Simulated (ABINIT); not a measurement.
# Positron calculation of LuRh$_{2}$Si$_{2}$ (part 1 of 2)

- system: LuRh$_{2}$Si$_{2}$ (5 atoms in the cell)
- method: Kohn-Sham DFT of a periodic cell, PBEsol, JTH PAW PBE v2.0, no spin polarisation (ABINIT 10.8.3)

The structure derives from an entry of the Crystallography Open Database.

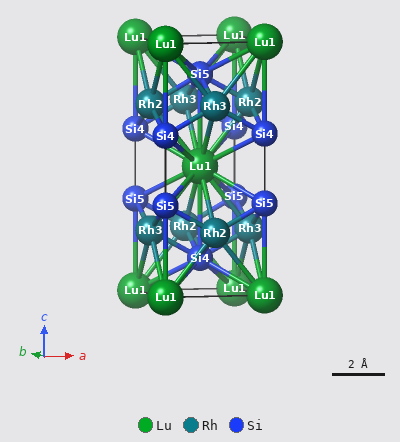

Fig. 1: The structure as given in the input (ball-and-stick view of the cell 2 times as large as that of the calculation, set on its symmetry axes, seen at an oblique angle; atoms are numbered from 1 in the order of the input). An atom can appear more than once, as a periodic image.

## Input
```
ndtset 2

pp_dirpath "./"
pseudos "Lu.GGA_PBE-JTH.xml, Rh.GGA_PBE-JTH.xml, Si.GGA_PBE-JTH.xml"

acell 10.7194683188 10.7194683188 10.7194683188
rprim
    -0.3530190539     0.3530190539     0.8664612485
     0.3530190539    -0.3530190539     0.8664612485
     0.3530190539     0.3530190539    -0.8664612485
ntypat 3
znucl 71 45 14
natom 5
typat 1 2 2 3 3
xred
            0.0            0.0            0.0
            1/4            3/4            1/2
            3/4            1/4            1/2
   0.6380000000   0.6380000000            0.0
   0.3620000000   0.3620000000            0.0

ecut 17.0
pawecutdg 34.0

ixc -116133

nstep 80

iomode 3
prteig 0
prtebands 0
prtwf 0

kptopt1 1
ngkpt1 6 6 6
nshiftk1 1
shiftk1 0.0 0.0 0.0
nband1 41
occopt1 4
tsmear1 0.00499791
tolvrs1 1.0e-10
prtden1 1

positron2 1
ixcpositron2 11
getden2 1
kptopt2 0
nkpt2 1
kpt2 0.0 0.0 0.0
nband2 1
occopt2 2
occ2 1.0
posocc2 1.0
toldfe2 1.0e-7
nline2 10
nnsclo2 2
optforces2 0
optstress2 0
prtden2 0
```

Hardware: 1 thread of Arm Neoverse V1, 112 GiB of memory available, shared host.

Launched with:
```bash
abinit run.abi > log 2>&1
```

## What the program printed
```
.Version 10.8.3 of ABINIT
 DATASET    1 : space group I4/m m m (#139); Bravais tI (body-center tetrag.)
================================================================================
 Values of the parameters that define the memory need for DATASET  1.
     intxc =       0    ionmov =       0      iscf =      17    lmnmax =      32
     lnmax =       8     mgfft =      40  mpssoang =       4    mqgrid =    3001
     natom =       5  nloc_mem =       2    nspden =       1   nspinor =       1
    nsppol =       1      nsym =      16    n1xccc =       1    ntypat =       3
    occopt =       4   xclevel =       2
       mpw =        1794          nfft =       64000          nkpt =          30
 PAW method is used; the additional fine FFT grid is defined by:
   mgfftf=        60    nfftf =    216000
================================================================================
================================================================================

 DATASET    2 : space group I4/m m m (#139); Bravais tI (body-center tetrag.)
================================================================================
 Values of the parameters that define the memory need for DATASET  2.
     intxc =       0    ionmov =       0      iscf =      17    lmnmax =      32
     lnmax =       8     mgfft =      40  mpssoang =       4    mqgrid =    3001
     natom =       5  nloc_mem =       2    nspden =       1   nspinor =       1
    nsppol =       1      nsym =      16    n1xccc =       1    ntypat =       3
    occopt =       2   xclevel =       2
       mpw =         879          nfft =       64000          nkpt =           1
 PAW method is used; the additional fine FFT grid is defined by:
   mgfftf=        60    nfftf =    216000
================================================================================
================================================================================

--------------------------------------------------------------------------------
------------- Echo of variables that govern the present computation ------------
--------------------------------------------------------------------------------
 -outvars: echo values of preprocessed input variables --------
            acell      1.0719468319E+01  1.0719468319E+01  1.0719468319E+01 Bohr
              amu      1.74967000E+02  1.02905500E+02  2.80855000E+01
             ecut      1.70000000E+01 Hartree
           getden1          0
           getden2          1
              ixc     -116133
      ixcpositron1          1
      ixcpositron2         11
           jdtset        1    2
           kptopt1          1
           kptopt2          0
         kptrlatt        6    0    0      0    6    0      0    0    6
          kptrlen1     4.54101188E+01
          kptrlen2     3.00000000E+01
            natom           5
            nband1         41
            nband2          1
           ndtset           2
            ngfft          40      40      40
          ngfftdg          60      60      60
             nkpt1         30
             nkpt2          1
            nline1          4
            nline2         10
           nnsclo1          0
           nnsclo2          2
            nstep          80
             nsym          16
           ntypat           3
           occopt1          4
           occopt2          2
        optforces1          2
        optforces2          0
        optstress1          1
        optstress2          0
        pawecutdg      3.40000000E+01 Hartree
         positron1          0
         positron2          1
           prtden1          1
           prtden2          0
        prtebands           0
           prteig           0
            prtwf           0
            rprim     -3.5301905390E-01  3.5301905390E-01  8.6646124850E-01
                       3.5301905390E-01 -3.5301905390E-01  8.6646124850E-01
                       3.5301905390E-01  3.5301905390E-01 -8.6646124850E-01
           shiftk1     0.00000000E+00  0.00000000E+00  0.00000000E+00
           shiftk2     5.00000000E-01  5.00000000E-01  5.00000000E-01
          spgroup         139
           toldfe1     0.00000000E+00 Hartree
           toldfe2     1.00000000E-07 Hartree
           tolvrs1     1.00000000E-10
           tolvrs2     0.00000000E+00
           tsmear1     4.99791000E-03 Hartree
           tsmear2     1.00000000E-02 Hartree
            typat      1  2  2  3  3
           useylm           1
           xangst      0.0000000000E+00  0.0000000000E+00  0.0000000000E+00
                       2.0024999985E+00 -1.3018067344E-16  2.4574999984E+00
                      -1.3018067344E-16  2.0024999985E+00  2.4574999984E+00
                       1.3677623556E-17 -5.5679550132E-17  6.2715399959E+00
                      -2.1235036331E-17 -2.5967778080E-18  3.5584599977E+00
            xcart      0.0000000000E+00  0.0000000000E+00  0.0000000000E+00
                       3.7841765642E+00 -2.4600581969E-16  4.6440019514E+00
                      -2.4600581969E-16  3.7841765642E+00  4.6440019514E+00
                       2.5846962574E-17 -1.0521910056E-16  1.1851492980E+01
                      -4.0128402939E-17 -4.9071988669E-18  6.7245148256E+00
             xred      0.0000000000E+00  0.0000000000E+00  0.0000000000E+00
                       2.5000000000E-01  7.5000000000E-01  5.0000000000E-01
                       7.5000000000E-01  2.5000000000E-01  5.0000000000E-01
                       6.3800000000E-01  6.3800000000E-01 -1.0487372437E-17
                       3.6200000000E-01  3.6200000000E-01 -5.9505153951E-18
            znucl       71.00000   45.00000   14.00000

================================================================================

 chkinp: Checking input parameters for consistency, jdtset=   1.

 chkinp: Checking input parameters for consistency, jdtset=   2.

================================================================================
== DATASET  1 ==================================================================

--- !DatasetInfo
iteration_state: {dtset: 1, }
dimensions: {natom: 5, nkpt: 30, mband: 41, nsppol: 1, nspinor: 1, nspden: 1, mpw: 1794, }
cutoff_energies: {ecut:  17.0, pawecutdg:  34.0, }
electrons: {nelect:   6.70000000E+01, charge:   0.00000000E+00, occopt:   4.00000000E+00, tsmear:   4.99791000E-03, }
meta: {optdriver: 0, ionmov: 0, optcell: 0, iscf: 17, paral_kgb: 0, }
...

 Real(R)+Recip(G) space primitive vectors, cartesian coordinates (Bohr,Bohr^-1):
 R(1)= -3.7841766  3.7841766  9.2880039  G(1)=  0.0000000  0.1321291  0.0538329
 R(2)=  3.7841766 -3.7841766  9.2880039  G(2)=  0.1321291  0.0000000  0.0538329
 R(3)=  3.7841766  3.7841766 -9.2880039  G(3)=  0.1321291  0.1321291  0.0000000
 Unit cell volume ucvol=  5.3201658E+02 bohr^3
 Angles (23,13,12)=  1.38655829E+02  1.38655829E+02  5.99000362E+01 degrees

 Coarse grid specifications (used for wave-functions):

 getcut: wavevector=  0.0000  0.0000  0.0000  ngfft=  40  40  40
         ecut(hartree)=     17.000   => boxcut(ratio)=   2.01047

 Fine grid specifications (used for densities):

 getcut: wavevector=  0.0000  0.0000  0.0000  ngfft=  60  60  60
         ecut(hartree)=     34.000   => boxcut(ratio)=   2.13361

--- Pseudopotential description ------------------------------------------------
- pspini: atom type   1  psp file is ./Lu.GGA_PBE-JTH.xml
 Pseudopotential format is: paw10
 basis_size (lnmax)=  8 (lmn_size= 32), orbitals=   0   0   1   1   2   2   3   3
 Spheres core radius: rc_sph= 2.50723334
 Shapefunction is SIN type: shapef(r)=[sin(pi*r/rshp)/(pi*r/rshp)]**2
 Radius for shape functions =  2.31030136
 Compensation charge density is not taken into account in XC energy/potential

- pspini: atom type   2  psp file is ./Rh.GGA_PBE-JTH.xml
 Pseudopotential format is: paw10
 basis_size (lnmax)=  6 (lmn_size= 18), orbitals=   0   0   1   1   2   2
 Spheres core radius: rc_sph= 2.21251062
 Shapefunction is SIN type: shapef(r)=[sin(pi*r/rshp)/(pi*r/rshp)]**2
 Radius for shape functions =  2.00372819
 Compensation charge density is not taken into account in XC energy/potential

- pspini: atom type   3  psp file is ./Si.GGA_PBE-JTH.xml
 Pseudopotential format is: paw10
 basis_size (lnmax)=  4 (lmn_size=  8), orbitals=   0   0   1   1
 Spheres core radius: rc_sph= 1.90944987
 Shapefunction is BESSEL type: shapef(r,l)=aa(1,l)*jl(q(1,l)*r)+aa(2,l)*jl(q(2,l)*r)
 Radius for shape functions =  1.60149249
 Compensation charge density is not taken into account in XC energy/potential

   8.58468268E+03                                ecore*ucvol(ha*bohr**3)
--------------------------------------------------------------------------------

================================================================================

--- !BeginCycle
iteration_state: {dtset: 1, }
solver: {iscf: 17, nstep: 80, nline: 4, wfoptalg: 10, }
tolerances: {tolvrs: 1.00E-10, }
...

     iter   Etot(hartree)      deltaE(h)  residm     nres2
 ETOT  1  -499.58779557622    -4.996E+02 1.305E+01 2.409E+02
 ETOT  2  -509.73183359707    -1.014E+01 2.260E+00 9.429E+02
 ETOT  3  -509.16511981004     5.667E-01 3.259E+01 2.428E+02
 ETOT  4  -508.64301474491     5.221E-01 3.054E-01 3.113E+01
 ETOT  5  -508.62876582148     1.425E-02 8.962E-02 1.260E+01
 ETOT  6  -508.62560203792     3.164E-03 3.640E-02 9.708E+00
 ETOT  7  -508.60728978616     1.831E-02 5.864E-02 2.441E+00
 ETOT  8  -508.60183585724     5.454E-03 2.188E-02 1.233E-01
 ETOT  9  -508.60353064290    -1.695E-03 2.079E-02 5.809E-02
 ETOT 10  -508.60392014035    -3.895E-04 6.052E-03 4.128E-02
[... 44 further cycles ...]
 ETOT 55  -508.60468937609    -1.711E-09 6.539E-05 8.105E-09
 ETOT 56  -508.60468937760    -1.506E-09 6.359E-05 4.498E-09
 ETOT 57  -508.60468937883    -1.237E-09 5.473E-05 9.694E-10
 ETOT 58  -508.60468937976    -9.294E-10 6.102E-05 7.530E-10
 ETOT 59  -508.60468938041    -6.490E-10 4.563E-05 8.625E-10
 ETOT 60  -508.60468938092    -5.062E-10 5.831E-05 5.722E-10
 ETOT 61  -508.60468938132    -4.026E-10 3.792E-05 5.201E-10
 ETOT 62  -508.60468938162    -3.013E-10 5.552E-05 1.160E-10
 ETOT 63  -508.60468938186    -2.327E-10 3.142E-05 2.172E-10
 ETOT 64  -508.60468938207    -2.112E-10 5.266E-05 6.153E-11

 At SCF step   64       nres2   =  6.15E-11 < tolvrs=  1.00E-10 =>converged.

 Cartesian components of stress tensor (hartree/bohr^3)
  sigma(1 1)= -2.31130346E-04  sigma(3 2)=  0.00000000E+00
  sigma(2 2)= -2.31130346E-04  sigma(3 1)=  0.00000000E+00
  sigma(3 3)= -1.73905515E-04  sigma(2 1)=  0.00000000E+00

--- !ResultsGS
iteration_state: {dtset: 1, }
comment   : Summary of ground state results
lattice_vectors:
- [ -3.7841766,   3.7841766,   9.2880039, ]
- [  3.7841766,  -3.7841766,   9.2880039, ]
- [  3.7841766,   3.7841766,  -9.2880039, ]
lattice_lengths: [  10.71947,   10.71947,   10.71947, ]
lattice_angles: [138.656, 138.656,  59.900, ] # degrees, (23, 13, 12)
lattice_volume:   5.3201658E+02
convergence: {deltae: -2.112E-10, res2:  6.153E-11, residm:  5.266E-05, diffor: null, }
etotal    :  -5.08604689E+02
entropy   :   0.00000000E+00
fermie    :   4.27524511E-01
cartesian_stress_tensor: # hartree/bohr^3
- [ -2.31130346E-04,   0.00000000E+00,   0.00000000E+00, ]
- [  0.00000000E+00,  -2.31130346E-04,   0.00000000E+00, ]
- [  0.00000000E+00,   0.00000000E+00,  -1.73905515E-04, ]
pressure_GPa:   6.2389E+00
xred      :
- [  0.0000E+00,   0.0000E+00,   0.0000E+00, Lu]
- [  2.5000E-01,   7.5000E-01,   5.0000E-01, Rh]
- [  7.5000E-01,   2.5000E-01,   5.0000E-01, Rh]
- [  6.3800E-01,   6.3800E-01,  -1.0487E-17, Si]
- [  3.6200E-01,   3.6200E-01,  -5.9505E-18, Si]
cartesian_forces: # hartree/bohr
- [  2.61725882E-18,  -2.93385630E-18,   2.77555756E-18, ]
- [  2.61725882E-18,  -2.93385630E-18,   2.77555756E-18, ]
- [  2.61725882E-18,  -2.93385630E-18,   2.77555756E-18, ]
- [ -3.57611071E-18,   1.86283498E-17,  -6.51706215E-02, ]
- [ -4.27566577E-18,  -9.82678089E-18,   6.51706215E-02, ]
force_length_stats: {min:   4.81261637E-18, max:   6.51706215E-02, mean:   2.60682486E-02, }
...

 Integrated electronic density in atomic spheres:
 ------------------------------------------------
 Atom  Sphere_radius  Integrated_density
    1        2.50723         22.64323620
    2        2.21251         15.11253780
    3        2.21251         15.11253780
    4        1.90945          1.62424994
    5        1.90945          1.62424994

================================================================================

 ----iterations are completed or convergence reached----

 Mean square residual over all n,k,spin=   83.844E-09; max=  52.664E-06
 reduced coordinates (array xred) for    5 atoms
       0.000000000000      0.000000000000      0.000000000000
       0.250000000000      0.750000000000      0.500000000000
       0.750000000000      0.250000000000      0.500000000000
       0.638000000000      0.638000000000     -0.000000000000
       0.362000000000      0.362000000000     -0.000000000000
 rms dE/dt=  3.8283E-01; max dE/dt=  6.0530E-01; dE/dt below (all hartree)
    1      -0.000000000000     -0.000000000000     -0.000000000000
    2       0.000000000000     -0.000000000000      0.000000000000
    3       0.000000000000      0.000000000000      0.000000000000
    4       0.605304987007      0.605304987007     -0.605304987007
    5      -0.605304987007     -0.605304987007      0.605304987007

 cartesian coordinates (angstrom) at end:
    1      0.00000000000000     0.00000000000000     0.00000000000000
    2      2.00249999845664    -0.00000000000000     2.45749999839313
    3     -0.00000000000000     2.00249999845664     2.45749999839313
    4      0.00000000000000    -0.00000000000000     6.27153999589926
    5     -0.00000000000000    -0.00000000000000     3.55845999767325

 cartesian forces (hartree/bohr) at end:
    1      0.00000000000000    -0.00000000000000     0.00000000000000
    2      0.00000000000000    -0.00000000000000     0.00000000000000
    3      0.00000000000000    -0.00000000000000     0.00000000000000
    4     -0.00000000000000     0.00000000000000    -0.06517062151823
    5     -0.00000000000000    -0.00000000000000     0.06517062151823
 frms,max,avg= 2.3796946E-02 6.5170622E-02   0.000E+00  0.000E+00  0.000E+00 h/b
```

Run time: the ABINIT run behind this (5 atoms in its input) took 11 min of wall time on one thread of Arm Neoverse V1. The machine was shared with other jobs, which can slow a run.
